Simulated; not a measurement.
**CH4N2S: single points with varied inputs**

How do the results and run time of CH4N2S respond when the settings are drawn wide?

The runs use an electronic-structure code, Gaussian basis; the settings change from run to run.

## Step 1: The geometry

The geometry comes from an earlier relaxation with PBE0-D4 in a triple-zeta def2 set; it is a stationary point, not always the lowest conformer.

SMILES `N=C(N)S`, 8 atoms, charge 0, spin multiplicity 1.

Atoms are counted from 1 here; the program's logs count them from 0.

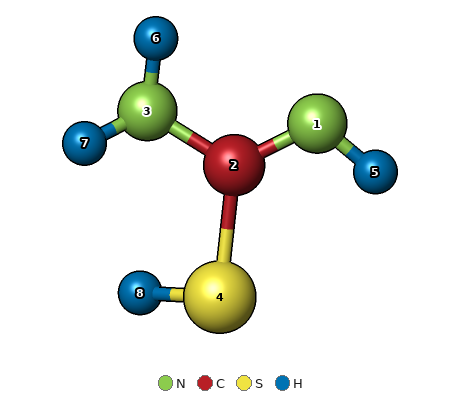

The structure; nitrogen green, carbon red, sulfur yellow, hydrogen blue; atoms are numbered from 1 in the order of the file.

## Step 2: RPBE/aug-cc-pVTZ

Set apart from the defaults: density fitting with cc-pVTZ-jkfit, D3(BJ) dispersion.

Contents of in.yaml:

```yaml
crystal:
  periodic: [false, false, false]
  atoms:
    - {symbol: N, position_ang: [-0.852949, 1.264359, -0.415787]}
    - {symbol: C, position_ang: [-0.218361, 0.203526, -0.147375]}
    - {symbol: N, position_ang: [0.928228, 0.218091, 0.603662]}
    - {symbol: S, position_ang: [-0.730503, -1.416818, -0.698660]}
    - {symbol: H, position_ang: [-1.741563, 1.077099, -0.866312]}
    - {symbol: H, position_ang: [1.264996, 1.151439, 0.789698]}
    - {symbol: H, position_ang: [1.641580, -0.446426, 0.355791]}
    - {symbol: H, position_ang: [-0.199327, -2.108371, 0.323084]}
basis:
  gaussian: {orbitals: aug-cc-pVTZ, fitting: {mean_field: cc-pVTZ-jkfit}}
hamiltonian: {xc: {name: RPBE}, dispersion: d3bj}
output: {forces: true}
```

The run is started by

```
dft run in.yaml --threads 4 --pin off --events-out ev --progress --plain --max-ram 10444MiB
```

The log of the run:

```text
Functional definition: RPBE
  name "RPBE"
  cite "Hammer, Hansen & Nørskov, Phys. Rev. B 59, 7413 (1999) doi:10.1103/PhysRevB.59.7413"
  cite "Perdew, Burke & Ernzerhof, Phys. Rev. Lett. 77, 3865 (1996) doi:10.1103/PhysRevLett.77.3865"
  parameter kappa = 0.804
  parameter beta = 0.06672455060314922
  exchange = rpbe_x(kappa = kappa, mu = beta*pi^2/3)
  correlation = pbe_c(beta = beta)
478 factors; integrals over basis functions are off by at most 7.1e-1 eV
mean field evaluation 1: about -14902.5241 eV, gradient 8.9e1 eV
mean field evaluation 2: about -14730.7925 eV, gradient 2.1e2 eV
mean field evaluation 4: about -14916.2805 eV, gradient 3.4e1 eV
mean field evaluation 8: about -14918.7460 eV, gradient 5.9e-1 eV
mean field evaluation 16: about -14918.7444 eV, gradient 1.3e-4 eV
mean field -14918.74440640 eV, -548.2537446470 hartree, gradient 1.2e-5 eV, S^2 0.000000; 0 other end points of the search recorded, 0 dependent functions left out
the calculation of the forces begins
reference -14918.74446623 eV, -548.2537468458 hartree; 20, 20 occupied and 260, 260 virtual orbitals, 478 factors
Total energy: -14919.64856419 eV, -548.2869718330 hartree
Atom 0 at    -0.852949     1.264359    -0.415787 Å, force    -0.314824     1.033574    -0.127754 eV/Å
Atom 1 at    -0.218361     0.203526    -0.147375 Å, force     0.185304    -0.491889     0.021878 eV/Å
Atom 2 at     0.928228     0.218091     0.603662 Å, force     0.182081    -0.117578     0.392901 eV/Å
Atom 3 at    -0.730503    -1.416818    -0.698660 Å, force    -0.248012    -0.253927    -0.374491 eV/Å
Atom 4 at    -1.741563     1.077099    -0.866312 Å, force    -0.309420    -0.057502    -0.139694 eV/Å
Atom 5 at     1.264996     1.151439     0.789698 Å, force     0.137325     0.307270     0.059247 eV/Å
Atom 6 at     1.641580    -0.446426     0.355791 Å, force     0.223987    -0.229119    -0.074891 eV/Å
Atom 7 at    -0.199327    -2.108371     0.323084 Å, force     0.143560    -0.190830     0.242803 eV/Å
Dipole moment:     0.354083    -0.287260     0.108803 e Å
```

Wall time 1.1 s (4 threads of Intel Xeon 6975P-C, shared host).

Largest force 1.088 eV/Å, dipole 2.25 D.

## Step 3: r2SCAN0/def2-SVPD

This run has atoms shaken by 0.15 Å, D4 dispersion, high accuracy, the search for lower states set to off.

Contents of in.yaml:

```yaml
crystal:
  periodic: [false, false, false]
  atoms:
    - {symbol: N, position_ang: [-0.805416, 1.360725, -0.274696]}
    - {symbol: C, position_ang: [-0.314265, 0.140337, -0.029263]}
    - {symbol: N, position_ang: [0.961919, 0.122630, 0.498631]}
    - {symbol: S, position_ang: [-0.876804, -1.571081, -0.755197]}
    - {symbol: H, position_ang: [-1.541742, 0.870968, -0.674781]}
    - {symbol: H, position_ang: [0.889563, 1.298858, 0.871667]}
    - {symbol: H, position_ang: [1.680536, -0.559047, 0.673839]}
    - {symbol: H, position_ang: [-0.121552, -2.163761, 0.115886]}
basis:
  gaussian: {orbitals: def2-SVPD}
hamiltonian: {xc: {name: r2SCAN0}, dispersion: d4}
accuracy: high
scf: {lower_state_search: off}
output: {forces: true}
```

Launched as before.

The log of the run:

```text
Functional definition: r2SCAN0
  name "r2SCAN0"
  cite "Bursch, Neugebauer, Ehlert & Grimme, J. Chem. Phys. 156, 134105 (2022) doi:10.1063/5.0086040"
  cite "Furness, Kaplan, Ning, Perdew & Sun, J. Phys. Chem. Lett. 11, 8208 (2020) doi:10.1021/acs.jpclett.0c02405"
  cite "Furness, Kaplan, Ning, Perdew & Sun, J. Phys. Chem. Lett. 11, 9248 (2020) doi:10.1021/acs.jpclett.0c03077"
  parent r2scan
  parameter a = 0.25
  parameter k0 = 0.174
  parameter k1 = 0.065
  parameter a1 = 4.9479
  exchange = (1 - a)*r2scan_x(k0 = k0, k1 = k1, a1 = a1) + a*exact_x
  correlation = r2scan_c
these checks for a lower state are left out or cut short: stability, starts, cluster_reference, orbital_swaps, neighbouring_geometries, increment
2476 factors; integrals over basis functions are off by at most 3.5e-9 eV
mean field evaluation 1: about -14899.3658 eV, gradient 5.2e1 eV
mean field evaluation 2: about -14890.4009 eV, gradient 7.9e1 eV
mean field evaluation 4: about -14904.8824 eV, gradient 5.8e0 eV
mean field evaluation 8: about -14905.1222 eV, gradient 7.3e-1 eV
mean field evaluation 16: about -14905.1235 eV, gradient 8.9e-5 eV
mean field -14905.12350361 eV, -547.7531857021 hartree, gradient 2.9e-8 eV, S^2 0.000000; 0 other end points of the search recorded, 0 dependent functions left out
the calculation of the forces begins
reference -14905.12350453 eV, -547.7531857359 hartree; 20, 20 occupied and 99, 99 virtual orbitals, 2476 factors
Total energy: -14905.16546717 eV, -547.7547278343 hartree
Atom 0 at    -0.805416     1.360725    -0.274696 Å, force     1.453797    -4.703934     1.436321 eV/Å
Atom 1 at    -0.314265     0.140337    -0.029263 Å, force     3.019601     1.129344    -1.219218 eV/Å
Atom 2 at     0.961919     0.122630     0.498631 Å, force    -2.284933     5.400880     1.571023 eV/Å
Atom 3 at    -0.876804    -1.571081    -0.755197 Å, force    -0.339594     2.880092     0.151079 eV/Å
Atom 4 at    -1.541742     0.870968    -0.674781 Å, force    -3.861800     1.116512    -1.849919 eV/Å
Atom 5 at     0.889563     1.298858     0.871667 Å, force     1.681472    -4.895509    -1.105007 eV/Å
Atom 6 at     1.680536    -0.559047     0.673839 Å, force    -0.394476    -0.008073     0.093534 eV/Å
Atom 7 at    -0.121552    -2.163761     0.115886 Å, force     0.725932    -0.919311     0.922187 eV/Å
Dipole moment:     0.390916    -0.448187     0.261293 e Å
Checks for a lower state left out: stability, starts, cluster_reference, orbital_swaps, neighbouring_geometries, increment
```

Wall time 2.4 s (4 threads of Intel Xeon 6975P-C, shared host); peak memory 0.46 GiB.

Largest force 6.071 eV/Å, dipole 3.12 D.

## Step 4: r2SCAN50/aug-cc-pVDZ

Options: coordinates scaled by 0.92, D4 dispersion, the search for lower states set to full.

Contents of in.yaml:

```yaml
crystal:
  periodic: [false, false, false]
  atoms:
    - {symbol: N, position_ang: [-0.784713, 1.163210, -0.382524]}
    - {symbol: C, position_ang: [-0.200892, 0.187244, -0.135585]}
    - {symbol: N, position_ang: [0.853969, 0.200644, 0.555369]}
    - {symbol: S, position_ang: [-0.672063, -1.303473, -0.642767]}
    - {symbol: H, position_ang: [-1.602238, 0.990931, -0.797007]}
    - {symbol: H, position_ang: [1.163796, 1.059324, 0.726522]}
    - {symbol: H, position_ang: [1.510253, -0.410712, 0.327328]}
    - {symbol: H, position_ang: [-0.183380, -1.939701, 0.297237]}
basis:
  gaussian: {orbitals: aug-cc-pVDZ}
hamiltonian: {xc: {name: r2SCAN50}, dispersion: d4}
scf: {lower_state_search: full}
output: {forces: true}
```

The command is unchanged.

The log of the run:

```text
Functional definition: r2SCAN50
  name "r2SCAN50"
  cite "Bursch, Neugebauer, Ehlert & Grimme, J. Chem. Phys. 156, 134105 (2022) doi:10.1063/5.0086040"
  cite "Furness, Kaplan, Ning, Perdew & Sun, J. Phys. Chem. Lett. 11, 8208 (2020) doi:10.1021/acs.jpclett.0c02405"
  cite "Furness, Kaplan, Ning, Perdew & Sun, J. Phys. Chem. Lett. 11, 9248 (2020) doi:10.1021/acs.jpclett.0c03077"
  parent r2scan
  parameter a = 0.5
  parameter k0 = 0.174
  parameter k1 = 0.065
  parameter a1 = 4.9479
  exchange = (1 - a)*r2scan_x(k0 = k0, k1 = k1, a1 = a1) + a*exact_x
  correlation = r2scan_c
1312 factors; integrals over basis functions are off by at most 7.1e-4 eV
mean field evaluation 1: about -14904.0001 eV, gradient 6.2e1 eV
mean field evaluation 2: about -14904.0324 eV, gradient 6.2e1 eV
mean field evaluation 4: about -14911.8457 eV, gradient 6.3e0 eV
mean field evaluation 8: about -14911.9441 eV, gradient 5.9e-1 eV
mean field evaluation 16: about -14911.9451 eV, gradient 2.0e-4 eV
mean field -14911.94512886 eV, -548.0038758062 hartree, gradient 2.7e-5 eV, S^2 0.000000; 0 other end points of the search recorded, 0 dependent functions left out
the calculation of the forces begins
reference -14911.94514380 eV, -548.0038763550 hartree; 20, 20 occupied and 112, 112 virtual orbitals, 1312 factors
Total energy: -14911.99304371 eV, -548.0056366445 hartree
Atom 0 at    -0.784713     1.163210    -0.382524 Å, force    -2.286230     9.597136    -0.723525 eV/Å
Atom 1 at    -0.200892     0.187244    -0.135585 Å, force     0.946417    -4.570849     0.192970 eV/Å
Atom 2 at     0.853969     0.200644     0.555369 Å, force     1.799886    -0.941359     3.903831 eV/Å
Atom 3 at    -0.672063    -1.303473    -0.642767 Å, force    -3.128308    -2.646859    -4.534646 eV/Å
Atom 4 at    -1.602238     0.990931    -0.797007 Å, force    -3.932178    -0.299853    -2.022102 eV/Å
Atom 5 at     1.163796     1.059324     0.726522 Å, force     1.626571     4.189759     1.089901 eV/Å
Atom 6 at     1.510253    -0.410712     0.327328 Å, force     3.449049    -3.121534    -0.814938 eV/Å
Atom 7 at    -0.183380    -1.939701     0.297237 Å, force     1.524794    -2.206441     2.908510 eV/Å
Dipole moment:     0.360349    -0.335154     0.113932 e Å
```

Run time: 1.6 s. Hardware: 4 threads of Intel Xeon 6975P-C, shared host.

Largest force 9.892 eV/Å, dipole 2.43 D.

## Step 5: r2SCAN50/aug-cc-pVDZ

This run has density fitting with def2-universal-jkfit, relativity set to scalar.

Contents of in.yaml:

```yaml
crystal:
  periodic: [false, false, false]
  atoms:
    - {symbol: N, position_ang: [-0.852949, 1.264359, -0.415787]}
    - {symbol: C, position_ang: [-0.218361, 0.203526, -0.147375]}
    - {symbol: N, position_ang: [0.928228, 0.218091, 0.603662]}
    - {symbol: S, position_ang: [-0.730503, -1.416818, -0.698660]}
    - {symbol: H, position_ang: [-1.741563, 1.077099, -0.866312]}
    - {symbol: H, position_ang: [1.264996, 1.151439, 0.789698]}
    - {symbol: H, position_ang: [1.641580, -0.446426, 0.355791]}
    - {symbol: H, position_ang: [-0.199327, -2.108371, 0.323084]}
basis:
  gaussian: {orbitals: aug-cc-pVDZ, fitting: {mean_field: def2-universal-jkfit}}
hamiltonian: {xc: {name: r2SCAN50}, pseudopotentials: {relativity: scalar}}
output: {forces: true}
```

Launched as before.

The log of the run:

```text
Functional definition: r2SCAN50
  name "r2SCAN50"
  cite "Bursch, Neugebauer, Ehlert & Grimme, J. Chem. Phys. 156, 134105 (2022) doi:10.1063/5.0086040"
  cite "Furness, Kaplan, Ning, Perdew & Sun, J. Phys. Chem. Lett. 11, 8208 (2020) doi:10.1021/acs.jpclett.0c02405"
  cite "Furness, Kaplan, Ning, Perdew & Sun, J. Phys. Chem. Lett. 11, 9248 (2020) doi:10.1021/acs.jpclett.0c03077"
  parent r2scan
  parameter a = 0.5
  parameter k0 = 0.174
  parameter k1 = 0.065
  parameter a1 = 4.9479
  exchange = (1 - a)*r2scan_x(k0 = k0, k1 = k1, a1 = a1) + a*exact_x
  correlation = r2scan_c
429 factors; integrals over basis functions are off by at most 3.1e-1 eV
mean field evaluation 1: about -14935.3201 eV, gradient 5.5e1 eV
mean field evaluation 2: about -14933.7580 eV, gradient 6.0e1 eV
mean field evaluation 4: about -14941.7919 eV, gradient 4.0e0 eV
mean field evaluation 8: about -14941.8228 eV, gradient 6.4e-2 eV
mean field -14941.82285012 eV, -549.1018618106 hartree, gradient 4.9e-5 eV, S^2 0.000000; 0 other end points of the search recorded, 0 dependent functions left out
the calculation of the forces begins
reference -14941.82286466 eV, -549.1018623448 hartree; 20, 20 occupied and 112, 112 virtual orbitals, 429 factors
Total energy: -14941.82286466 eV, -549.1018623448 hartree
Relativity: scalar
Atom 0 at    -0.852949     1.264359    -0.415787 Å, force    -0.020380    -0.355998     0.008405 eV/Å
Atom 1 at    -0.218361     0.203526    -0.147375 Å, force    -0.028192     0.263804    -0.011660 eV/Å
Atom 2 at     0.928228     0.218091     0.603662 Å, force     0.058291     0.079996    -0.087355 eV/Å
Atom 3 at    -0.730503    -1.416818    -0.698660 Å, force     0.010102     0.061172     0.039008 eV/Å
Atom 4 at    -1.741563     1.077099    -0.866312 Å, force     0.283716    -0.001105     0.115327 eV/Å
Atom 5 at     1.264996     1.151439     0.789698 Å, force    -0.101587    -0.265959    -0.082986 eV/Å
Atom 6 at     1.641580    -0.446426     0.355791 Å, force    -0.201070     0.189854     0.036281 eV/Å
Atom 7 at    -0.199327    -2.108371     0.323084 Å, force    -0.000879     0.028237    -0.017021 eV/Å
Dipole moment:     0.362502    -0.339744     0.105940 e Å
```

It took 1 s on 4 threads of Intel Xeon 6975P-C, shared host.

Largest force 0.357 eV/Å, dipole 2.44 D.

[end of part 1 of 2]
